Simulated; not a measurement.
# C₇H₅O₂Ru (charge −1): single-point calculation

- system: C₇H₅O₂Ru, charge −1
- method: UKS PBE0-D4/def2-SVP

The geometry comes from this level: r2SCAN-D4/def2-SVPD.

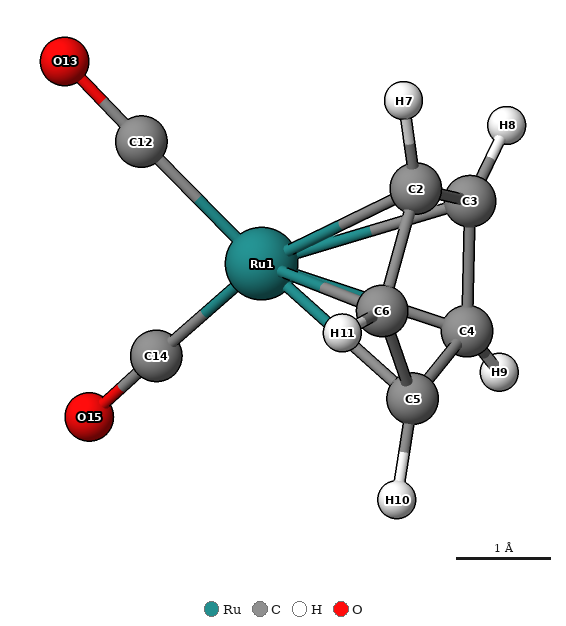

Figure 1. The input geometry (ball-and-stick view, seen at a tilt; atoms are numbered from 1 in the order of the input). Sticks mark near contacts.

The input:
```yaml
crystal:
  periodic: [false, false, false]
  atoms:
    - {symbol: Ru, position_ang: [0.001629, -0.005666, -0.842900]}
    - {symbol: C, position_ang: [1.206665, 0.084231, 1.088219]}
    - {symbol: C, position_ang: [0.445758, -1.134051, 1.129939]}
    - {symbol: C, position_ang: [-0.931318, -0.772629, 1.135365]}
    - {symbol: C, position_ang: [-1.020038, 0.661342, 1.113237]}
    - {symbol: C, position_ang: [0.302203, 1.198733, 1.101882]}
    - {symbol: H, position_ang: [2.294119, 0.150963, 1.064529]}
    - {symbol: H, position_ang: [0.846686, -2.145670, 1.153078]}
    - {symbol: H, position_ang: [-1.772826, -1.464131, 1.141992]}
    - {symbol: H, position_ang: [-1.942610, 1.240710, 1.102183]}
    - {symbol: H, position_ang: [0.572361, 2.252748, 1.115457]}
    - {symbol: C, position_ang: [1.263449, -0.058214, -2.156912]}
    - {symbol: O, position_ang: [2.096546, -0.090574, -2.993821]}
    - {symbol: C, position_ang: [-1.265102, 0.028723, -2.157360]}
    - {symbol: O, position_ang: [-2.097502, 0.053473, -2.994888]}
basis:
  gaussian: {orbitals: def2-SVP}
total_charge: -1
magnetization: {spin_polarized: true, initial_magnetization: 0}
hamiltonian: {xc: pbe0, dispersion: d4}
output: {orbitals: {seedname: orbitals}}
```

Machine: 4 threads of Arm Neoverse V1, 23 GiB of memory available, shared host.

Command:
```bash
dft run in.yaml --threads 4 --pin off --events-out ev --progress --plain --max-ram 8704MiB
```

What the program printed:
```
Functional definition: PBE0
  name "PBE0"
  cite "Adamo & Barone, J. Chem. Phys. 110, 6158 (1999) doi:10.1063/1.478522"
  cite "Perdew, Burke & Ernzerhof, Phys. Rev. Lett. 77, 3865 (1996) doi:10.1103/PhysRevLett.77.3865"
  parent pbe
  parameter a = 0.25
  parameter kappa = 0.804
  parameter beta = 0.06672455060314922
  exchange = (1 - a)*pbe_x(kappa = kappa, mu = beta*pi^2/3) + a*exact_x
  correlation = pbe_c(beta = beta)
1861 factors; integrals over basis functions are off by at most 1.5e-3 eV
mean field evaluation 1: about -13992.4942 eV, gradient 3.3e1 eV
mean field evaluation 2: about -13982.5610 eV, gradient 6.1e1 eV
mean field evaluation 4: about -13997.2317 eV, gradient 8.7e0 eV
mean field evaluation 8: about -13998.0734 eV, gradient 1.0e0 eV
mean field evaluation 16: about -13998.0789 eV, gradient 2.1e-3 eV
mean field -13998.07890498 eV, -514.4199115195 hartree, gradient 1.5e-5 eV, S^2 0.000000; 0 other end points of the search recorded, 0 dependent functions left out
reference -13998.07895063 eV, -514.4199131970 hartree; 40, 40 occupied and 142, 142 virtual orbitals, 1861 factors
Total energy: -13998.52309415 eV, -514.4362351702 hartree
```

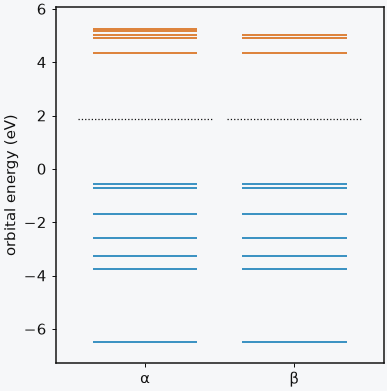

Figure 2. Orbital energies near the frontier for α and β spins; the dotted line parts filled from empty levels, and levels within 0.02 eV of each other stand side by side. α: highest filled −0.57 eV, lowest empty 4.33 eV, 4.90 eV apart; β: highest filled −0.57 eV, lowest empty 4.33 eV, 4.90 eV apart.

Summary:

```csv
quantity,value
outcome,converged
total energy,−13998.5231 eV
mean-field energy,−13998.0790 eV
dispersion energy,−0.4441 eV
SCF solution under orbital rotations,stable
HOMO,−0.57 eV
LUMO,4.33 eV
wall time,9 s (CPU time 33 s)
peak memory,0.9 GiB
```
